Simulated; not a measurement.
## Single-point calculation of InSe

- system: InSe (C2/m, 64 atoms in the cell)
- method: DFT PBE, scalar-relativistic, plane waves, PAW, no spin polarisation

The structure derives from an entry of the Crystallography Open Database.

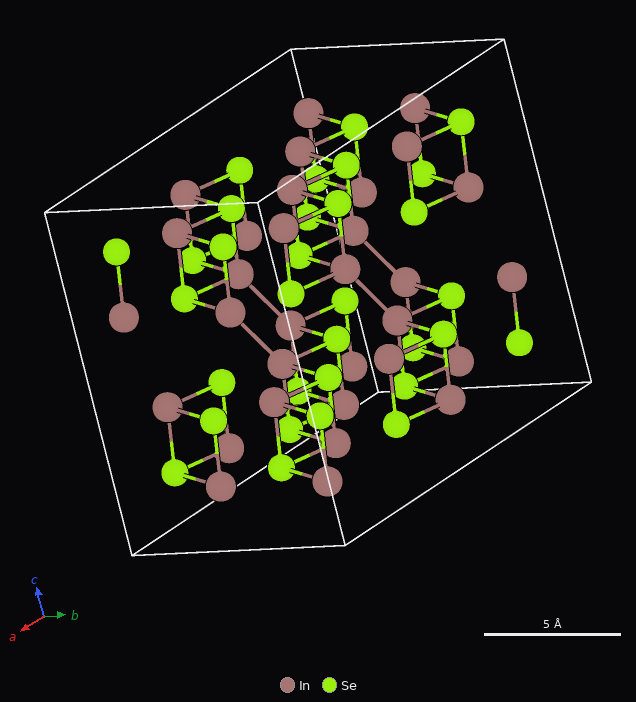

The input geometry (ball-and-stick view of the cell of the calculation, seen at an oblique angle). An atom can appear more than once, as a periodic image. Near neighbours in the periodic cell (some may lie outside the picture): In has 1 In at 2.74 Å and 3 Se at 2.58 to 2.78 Å; Se has 3 In at 2.58 to 2.78 Å.

### Results in brief

```json
{"quantity": "outcome", "value": "converged"}
{"quantity": "space group (tolerance 0.01 Å)", "value": "C2/m (12)"}
{"quantity": "electrons treated", "value": "928"}
{"quantity": "free energy", "value": "−354170.0836 eV"}
{"quantity": "Fermi energy", "value": "8.828 eV"}
{"quantity": "gap on the k-point mesh", "value": "1.44 eV"}
{"quantity": "largest force (length of the vector)", "value": "0.521 eV/Å"}
{"quantity": "hardware", "value": "8 threads of Intel Xeon (Sapphire Rapids), 32 GiB of memory available, shared host"}
{"quantity": "wall time", "value": "14 s (CPU time 90 s)"}
{"quantity": "peak memory", "value": "2.6 GiB"}
```

### Input file
```yaml
crystal:
  lattice:
    - [3.19883, 8.22, -8.647305]
    - [-3.19883, 8.22, 8.647305]
    - [10.136391, -8.22, 4.323652]
  atoms:
    - { symbol: In, position: [0.66175, 0.72225, 0.884] }
    - { symbol: In, position: [0.41175, 0.97225, 0.884] }
    - { symbol: In, position: [0.16175, 0.97225, 0.384] }
    - { symbol: In, position: [0.66175, 0.22225, 0.884] }
    - { symbol: In, position: [0.41175, 0.47225, 0.884] }
    - { symbol: In, position: [0.16175, 0.72225, 0.884] }
    - { symbol: In, position: [0.91175, 0.97225, 0.884] }
    - { symbol: In, position: [0.16175, 0.47225, 0.384] }
    - { symbol: In, position: [0.91175, 0.72225, 0.384] }
    - { symbol: In, position: [0.66175, 0.97225, 0.384] }
    - { symbol: In, position: [0.16175, 0.22225, 0.884] }
    - { symbol: In, position: [0.91175, 0.47225, 0.884] }
    - { symbol: In, position: [0.91175, 0.22225, 0.384] }
    - { symbol: In, position: [0.66175, 0.47225, 0.384] }
    - { symbol: In, position: [0.41175, 0.72225, 0.384] }
    - { symbol: In, position: [0.41175, 0.22225, 0.384] }
    - { symbol: In, position: [0.83825, 0.77775, 0.116] }
    - { symbol: In, position: [0.58825, 0.02775, 0.116] }
    - { symbol: In, position: [0.33825, 0.02775, 0.616] }
    - { symbol: In, position: [0.83825, 0.27775, 0.116] }
    - { symbol: In, position: [0.58825, 0.52775, 0.116] }
    - { symbol: In, position: [0.33825, 0.77775, 0.116] }
    - { symbol: In, position: [0.08825, 0.02775, 0.116] }
    - { symbol: In, position: [0.33825, 0.52775, 0.616] }
    - { symbol: In, position: [0.08825, 0.77775, 0.616] }
    - { symbol: In, position: [0.83825, 0.02775, 0.616] }
    - { symbol: In, position: [0.33825, 0.27775, 0.116] }
    - { symbol: In, position: [0.08825, 0.52775, 0.116] }
    - { symbol: In, position: [0.08825, 0.27775, 0.616] }
    - { symbol: In, position: [0.83825, 0.52775, 0.616] }
    - { symbol: In, position: [0.58825, 0.77775, 0.616] }
    - { symbol: In, position: [0.58825, 0.27775, 0.616] }
    - { symbol: Se, position: [0.3345, 0.8255, 0.66] }
    - { symbol: Se, position: [0.0845, 0.0755, 0.66] }
    - { symbol: Se, position: [0.8345, 0.0755, 0.16] }
    - { symbol: Se, position: [0.3345, 0.3255, 0.66] }
    - { symbol: Se, position: [0.0845, 0.5755, 0.66] }
    - { symbol: Se, position: [0.8345, 0.8255, 0.66] }
    - { symbol: Se, position: [0.5845, 0.0755, 0.66] }
    - { symbol: Se, position: [0.8345, 0.5755, 0.16] }
    - { symbol: Se, position: [0.5845, 0.8255, 0.16] }
    - { symbol: Se, position: [0.3345, 0.0755, 0.16] }
    - { symbol: Se, position: [0.8345, 0.3255, 0.66] }
    - { symbol: Se, position: [0.5845, 0.5755, 0.66] }
    - { symbol: Se, position: [0.5845, 0.3255, 0.16] }
    - { symbol: Se, position: [0.3345, 0.5755, 0.16] }
    - { symbol: Se, position: [0.0845, 0.8255, 0.16] }
    - { symbol: Se, position: [0.0845, 0.3255, 0.16] }
    - { symbol: Se, position: [0.1655, 0.6745, 0.34] }
    - { symbol: Se, position: [0.9155, 0.9245, 0.34] }
    - { symbol: Se, position: [0.6655, 0.9245, 0.84] }
    - { symbol: Se, position: [0.1655, 0.1745, 0.34] }
    - { symbol: Se, position: [0.9155, 0.4245, 0.34] }
    - { symbol: Se, position: [0.6655, 0.6745, 0.34] }
    - { symbol: Se, position: [0.4155, 0.9245, 0.34] }
    - { symbol: Se, position: [0.6655, 0.4245, 0.84] }
    - { symbol: Se, position: [0.4155, 0.6745, 0.84] }
    - { symbol: Se, position: [0.1655, 0.9245, 0.84] }
    - { symbol: Se, position: [0.6655, 0.1745, 0.34] }
    - { symbol: Se, position: [0.4155, 0.4245, 0.34] }
    - { symbol: Se, position: [0.4155, 0.1745, 0.84] }
    - { symbol: Se, position: [0.1655, 0.4245, 0.84] }
    - { symbol: Se, position: [0.9155, 0.6745, 0.84] }
    - { symbol: Se, position: [0.9155, 0.1745, 0.84] }
basis:
  ecutwfc: 420
  fft_grid_basis: typed
kpoints:
  mp_grid: { grid: [1, 1, 1] }
hamiltonian:
  xc: pbe
  pseudopotentials: { kind: paw }
scf:
  occupations: { method: gaussian, width: 0.05 }
output:
  forces: true
  stress: false
  eigenvalues: true
  bader: false
  write_density: true
  volumetric_format: npy
```

Command:
```bash
dft run input.yaml --threads 8 --pin off --max-ram 16384MiB --backend cpu --events-out ev --progress --plain --runs-dir out
```

### Log
```
Engine: dft, x86_64-unknown-linux-gnu
Pseudopotentials: kind: paw
Pseudopotential: In, paw, valence charge 13, recommended cutoff 420 eV (normal), In.paw
Pseudopotential: Se, paw, valence charge 16, recommended cutoff 420 eV (normal), Se.paw
Functional definition: PBE
  parameter kappa = 0.804
  parameter beta = 0.06672455060314922
  exchange = pbe_x(kappa = kappa, mu = beta*pi^2/3)
  correlation = pbe_c(beta = beta)
Crystal: 64 atoms, lattice volume = 1668.382 Å³
Basis set: ecut = 420 eV, 32573 PW (Γ), exchange–correlation on 180×180×192 points (8 copies of the dense FFT grid, shifted against one another)
Bands: 557, of which v1, the nominal top of the filled ones, is band 464 counted from 1 (463 counted from 0)
Symmetry: 64 space group operations
Space group: C2/m (ITA 12), of the structure as read, at distance tolerance 1.2e-4 Å
k-points: 1
Non-local potential: In, projectors of the file, l = 0: 2, l = 1: 2, l = 2: 2, l = 3: 2
Non-local potential: Se, projectors of the file, l = 0: 2, l = 1: 2, l = 2: 3, l = 3: 1
PAW form: soft (Blöchl's): semilocal exchange-correlation on the pseudo side does not see the compensation charge
PAW one-centre angular grid: In, 590 points (default); XC on 64 Gauss nodes
PAW one-centre angular grid: Se, 590 points (default); XC on 64 Gauss nodes
Initial density: superposition of atomic densities (neutral atoms: chi_scale 0, normalization atom), corrected by the library's trained network
Initial wavefunctions: pseudopotential atomic-orbital guess
Functional: x = pbe(κ = 0.804, μ = 0.2195149727645171), c = pbe(β = 0.06672455060314922)
SCF iter   1: F=—  HF=-354170.104381 eV  |F-HF|=—  |Δ(HF+E_count)|=         —  Δρ=1.83e-3  dr2=1.00e-1  ethr=1.77e-3  ⟨swp⟩=6.0  Hψ=2207  notcnv=0  defer=7
preconditioner: auto → Resta (q_TF=auto, 2.474 Å⁻¹)  ε∞=3.6  [insulator: Δε(μ)=1.431 eV  Ē_g=13.906 eV  σ=0.050 eV  W_gap=1.00  n_scr=436 (ndim 8)  ℏωp=22.4 eV  f_vac=0.015  D(μ)=0.00/eV (n_scr^D=0)  ε∞_Penn≈3.6]
SCF iter   2: F=—  HF=-354170.083160 eV  |F-HF|=—  |Δ(HF+E_count)|=   2.12e-2  Δρ=8.57e-4  dr2=1.74e-2  ethr=1.08e-5  ⟨swp⟩=2.0  Hψ=718  notcnv=0  defer=48
SCF iter   3: F=—  HF=-354170.083944 eV  |F-HF|=—  |Δ(HF+E_count)|=   7.84e-4  Δρ=2.22e-4  dr2=7.80e-4  ethr=1.87e-6  ⟨swp⟩=2.0  Hψ=937  notcnv=0  defer=30
automatic band count: iteration 3 solves 538 bands in place of 557: the levels show a gap, and the empty bands left out lie too high to hold charge; the band table lists the bands solved (type scf.n_extra_bands for more)
SCF iter   4: F=—  HF=-354170.084193 eV  |F-HF|=—  |Δ(HF+E_count)|=   2.49e-4  Δρ=1.03e-4  dr2=2.11e-4  ethr=8.40e-8  ⟨swp⟩=2.0  Hψ=937  notcnv=0  defer=30
SCF iter   5: F=—  HF=-354170.083998 eV  |F-HF|=—  |Δ(HF+E_count)|=   1.95e-4  Δρ=2.95e-5  dr2=1.99e-5  ethr=2.27e-8  ⟨swp⟩=3.0  Hψ=802  notcnv=0  defer=30
SCF iter   6: F=—  HF=-354170.083577 eV  |F-HF|=—  |Δ(HF+E_count)|=   4.21e-4  Δρ=1.01e-5  dr2=1.84e-6  ethr=2.15e-9  ⟨swp⟩=2.0  Hψ=937  notcnv=0  defer=30
SCF iter   7: F=—  HF=-354170.083579 eV  |F-HF|=—  |Δ(HF+E_count)|=   2.12e-6  Δρ=2.74e-6  dr2=1.49e-7  ethr=1.98e-10  ⟨swp⟩=2.0  Hψ=762  notcnv=0  defer=30
SCF iter   8: F=-354170.083579 eV  HF=-354170.083579 eV  |F-HF|=5.41e-9  |Δ(HF+E_count)|=   2.41e-8  Δρ=8.15e-7  dr2=1.30e-8  ethr=1.08e-11  ⟨swp⟩=9.0  Hψ=2577  notcnv=0
SCF 1 converged in 8 iterations: F = -354170.083579 eV  dr2 = 1.30e-8
  greatest PAW one-centre occupation: 1.000 electrons in one spin orbital (limit 2), on the Se atom at site 47 (counted from 0), in its partial waves of l = 2
SCF converged after 8 iterations
Free energy (F): -354170.083579 eV
Harris-Foulkes:  -354170.083579 eV  (|F-HF|=5.41e-9)
Internal energy: -354170.083579 eV  (E = F + TS)
E sigma→0 (E₀):  -354170.083579 eV
Fermi energy:    8.828120 eV
--- Per-component energies (eV) ---
  E_band       = -13242.746476
  E_kinetic    = 11567.220752
  E_local      = -116951.233611  (includes V_loc(G=0)·N_el)
  E_nonlocal   = -7311.770079
  E_hartree    = 54235.470461
  E_xc         = -10230.786516
  E_vxc        = -6327.186995  (∫ρ·V_xc dr)
  E_paw        = -194113.700204  (= ΣΔE_a)
  E_vpaw       = -2690.686969  (= ΣTr[D̂ρ^β])
  E_aug_tail   = -0.018221  (compensation charges beyond the density's cutoff)
  E_ewald      = -91365.266163
  E_smearing   = -0.000000  (= −TS)
  E_closure    = -0.000000  (closes the sum)
  Σ components = -354170.083579   (vs F -354170.083579, Δ=0.00e0)
--- Forces (eV/Å), atoms counted from 1 ---
  atom   1  In    -0.17152211    -0.00000000     0.49223043
  atom   2  In    -0.17152211    -0.00000000     0.49223043
  atom   3  In    -0.17152211    -0.00000000     0.49223043
  atom   4  In    -0.17152211    -0.00000000     0.49223043
  atom   5  In    -0.17152211    -0.00000000     0.49223043
  atom   6  In    -0.17152211    -0.00000000     0.49223043
  atom   7  In    -0.17152211    -0.00000000     0.49223043
  atom   8  In    -0.17152211    -0.00000000     0.49223043
  atom   9  In    -0.17152211    -0.00000000     0.49223043
  atom  10  In    -0.17152211    -0.00000000     0.49223043
  atom  11  In    -0.17152211    -0.00000000     0.49223043
  atom  12  In    -0.17152211    -0.00000000     0.49223043
  atom  13  In    -0.17152211    -0.00000000     0.49223043
  atom  14  In    -0.17152211    -0.00000000     0.49223043
  atom  15  In    -0.17152211    -0.00000000     0.49223043
  atom  16  In    -0.17152211    -0.00000000     0.49223043
  atom  17  In     0.17152211     0.00000000    -0.49223043
  atom  18  In     0.17152211     0.00000000    -0.49223043
  atom  19  In     0.17152211     0.00000000    -0.49223043
  atom  20  In     0.17152211     0.00000000    -0.49223043
  atom  21  In     0.17152211     0.00000000    -0.49223043
  atom  22  In     0.17152211     0.00000000    -0.49223043
  atom  23  In     0.17152211     0.00000000    -0.49223043
  atom  24  In     0.17152211     0.00000000    -0.49223043
  atom  25  In     0.17152211     0.00000000    -0.49223043
  atom  26  In     0.17152211     0.00000000    -0.49223043
  atom  27  In     0.17152211     0.00000000    -0.49223043
  atom  28  In     0.17152211     0.00000000    -0.49223043
  atom  29  In     0.17152211     0.00000000    -0.49223043
  atom  30  In     0.17152211     0.00000000    -0.49223043
  atom  31  In     0.17152211     0.00000000    -0.49223043
  atom  32  In     0.17152211     0.00000000    -0.49223043
  atom  33  Se    -0.40353240     0.00000000    -0.06699407
  atom  34  Se    -0.40353240     0.00000000    -0.06699407
  atom  35  Se    -0.40353240     0.00000000    -0.06699407
  atom  36  Se    -0.40353240     0.00000000    -0.06699407
  atom  37  Se    -0.40353240     0.00000000    -0.06699407
  atom  38  Se    -0.40353240     0.00000000    -0.06699407
  atom  39  Se    -0.40353240     0.00000000    -0.06699407
  atom  40  Se    -0.40353240     0.00000000    -0.06699407
  atom  41  Se    -0.40353240     0.00000000    -0.06699407
  atom  42  Se    -0.40353240     0.00000000    -0.06699407
  atom  43  Se    -0.40353240     0.00000000    -0.06699407
  atom  44  Se    -0.40353240     0.00000000    -0.06699407
  atom  45  Se    -0.40353240     0.00000000    -0.06699407
  atom  46  Se    -0.40353240     0.00000000    -0.06699407
  atom  47  Se    -0.40353240     0.00000000    -0.06699407
  atom  48  Se    -0.40353240     0.00000000    -0.06699407
  atom  49  Se     0.40353240    -0.00000000     0.06699407
  atom  50  Se     0.40353240    -0.00000000     0.06699407
  atom  51  Se     0.40353240    -0.00000000     0.06699407
  atom  52  Se     0.40353240    -0.00000000     0.06699407
  atom  53  Se     0.40353240    -0.00000000     0.06699407
  atom  54  Se     0.40353240    -0.00000000     0.06699407
  atom  55  Se     0.40353240    -0.00000000     0.06699407
  atom  56  Se     0.40353240    -0.00000000     0.06699407
  atom  57  Se     0.40353240    -0.00000000     0.06699407
  atom  58  Se     0.40353240    -0.00000000     0.06699407
  atom  59  Se     0.40353240    -0.00000000     0.06699407
  atom  60  Se     0.40353240    -0.00000000     0.06699407
  atom  61  Se     0.40353240    -0.00000000     0.06699407
  atom  62  Se     0.40353240    -0.00000000     0.06699407
  atom  63  Se     0.40353240    -0.00000000     0.06699407
  atom  64  Se     0.40353240    -0.00000000     0.06699407
  max |Σ_I F_I| component: 5.00e-16 eV/Å
--- Band table (eV) ---
  k-point 0: bands = ["-38.6549", "-38.6547", "-38.6547", "-38.6547", "-38.6547", "-38.6547", "-38.6547", "-38.6547", "-38.6547", "-38.6547", ... 328 levels left out ..., "-3.4979", "-3.4979", "-3.3938", "-3.3280", "-3.3280", "-3.3100", "-3.3100", "-3.3100", "-3.3100", "-3.2388", "-3.2388", "-3.2388", "-3.2388", "-2.9618", "2.0027", "2.0027", "2.0710", "2.0710", "2.3756", "2.5315", "2.5315", "2.5315", "2.5315", "2.5722", "2.5722", "2.5722", "2.5722", "2.9978", "2.9978",
      "3.2781", "3.2781", "3.4957", "3.4957", "3.5588", "3.5588", "3.6552", "3.6552", "3.6552", "3.6552", "3.7429", "3.7429", "3.7429", "3.7429", "3.8252", "4.4208", "4.4799", "4.4799", "4.5243", "4.5893", "4.7272", "4.7272", "4.7272", "4.7272", "4.7986", "4.7986", "4.7986", "4.7986", "5.2316", "5.2316", "5.4699", "5.4699", "5.6836", "5.6836", "5.7211", "5.7247", "5.7247", "5.8177", "5.8994", "5.9157",
      "5.9157", "5.9157", "5.9157", "6.0625", "6.0625", "6.2280", "6.3459", "6.3459", "6.3459", "6.3459", "6.5356", "6.5356", "6.6753", "6.6753", "6.6973", "6.6973", "6.6973", "6.6973", "6.7009", "6.7009", "6.7009", "6.7009", "6.7258", "6.8256", "6.8256", "6.9332", "6.9332", "7.0529", "7.0529", "7.0529", "7.0529", "7.2236", "7.2236", "7.2695", "7.2695", "7.2807", "7.2807", "7.2877", "7.3573", "7.4422",
      "7.4422", "7.4422", "7.4422", "7.4635", "7.4635", "7.4635", "7.4635", "7.4864", "7.4864", "7.4864", "7.4864", "7.6974", "7.6974", "7.8397", "7.8397", "7.8724", "8.1088", "9.5475", "10.0534", "10.0534", "10.0534", "10.0534", "10.1752", "10.1752", "10.2260", "10.2260", "10.5857", "10.5857", "10.5857", "10.5857", "10.6404", "10.6404", "10.6773", "10.6773", "10.8980", "10.8980", "10.8980", "10.8980", "11.1739", "11.1739",
      "11.2741", "11.3905", "11.4881", "11.4881", "11.4881", "11.4881", "11.5657", "11.7606", "11.7606", "11.8238", "11.8238", "11.9866", "11.9866", "12.0177", "12.1964", "12.1964", "12.1964", "12.1964", "12.3761", "12.3761", "12.3761", "12.3761", "12.4755", "12.4755", "12.5037", "12.5037", "12.5962", "12.5962", "12.8798", "12.8798", "12.8798", "12.8798", "12.8817", "12.9030", "12.9030", "12.9433", "12.9732", "12.9732", "12.9732", "12.9732",
      "13.1268", "13.1330", "13.1330", "13.4475", "13.4475", "13.5606", "13.5606", "13.8182", "13.8918", "13.9462", "13.9462"]
```

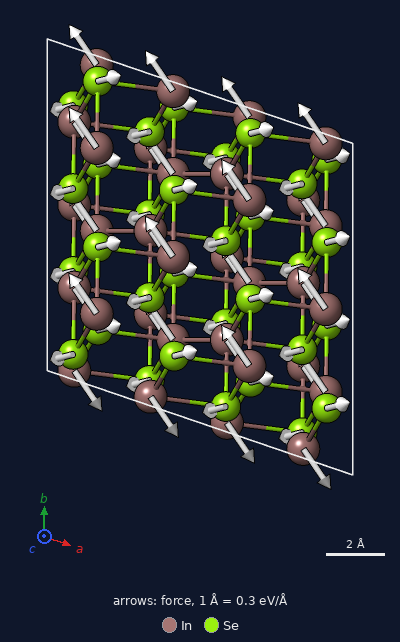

Forces on the atoms as white arrows (ball-and-stick view of the cell of the calculation, along the c axis). The largest act on all 32 In atoms (0.52 eV/Å); all 32 Se atoms (0.41 eV/Å). Atoms are counted from 1 in the order of the input and aren't labelled in the picture. The geometry is not a stationary point of this energy.
